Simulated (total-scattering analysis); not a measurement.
# Zn₅₀S₂₅Se₂₅ at different temperatures

Here are two simulated samples of Zn₅₀S₂₅Se₂₅ that differ in temperature. The method: classical molecular dynamics, Stillinger-Weber II-VI potential (Zhou et al., Phys. Rev. B 88, 085309 (2013)). Each curve is an average over some 8 ps. The melt was made from a random start and cooled at 50 K/ps.

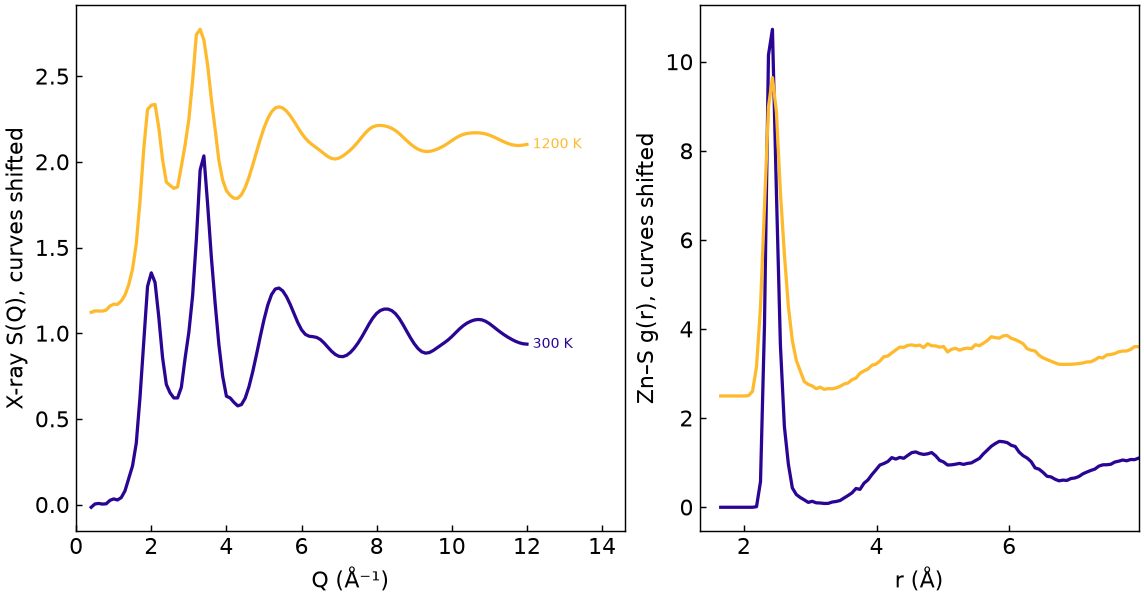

```
temperature (K)  density (g/cm³)  highest peak of S(Q) (Å⁻¹)  S there  Zn–S distance (Å)  S around Zn up to 3.2 Å
            300             4.44                        3.37     2.06               2.41                      2.0
           1200             4.36                        3.26     1.66               2.42                      2.1
```

On cooling from 1200 to 300 K the highest peak of S(Q) grows from 1.66 to 2.06: the colder the sample, the sharper its local order. The hottest sample is 1.8 % less dense than the coldest. In this model the atoms hardly diffuse even at 1200 K: the sample is stiff or solid at all of these temperatures.

Cost of the run (LAMMPS, dynamics of 91800 steps in all, Zn2SeS, 800 atoms): 2.1 min of wall time on 1 thread of Intel Xeon Platinum 8488C (Sapphire Rapids), shared host.
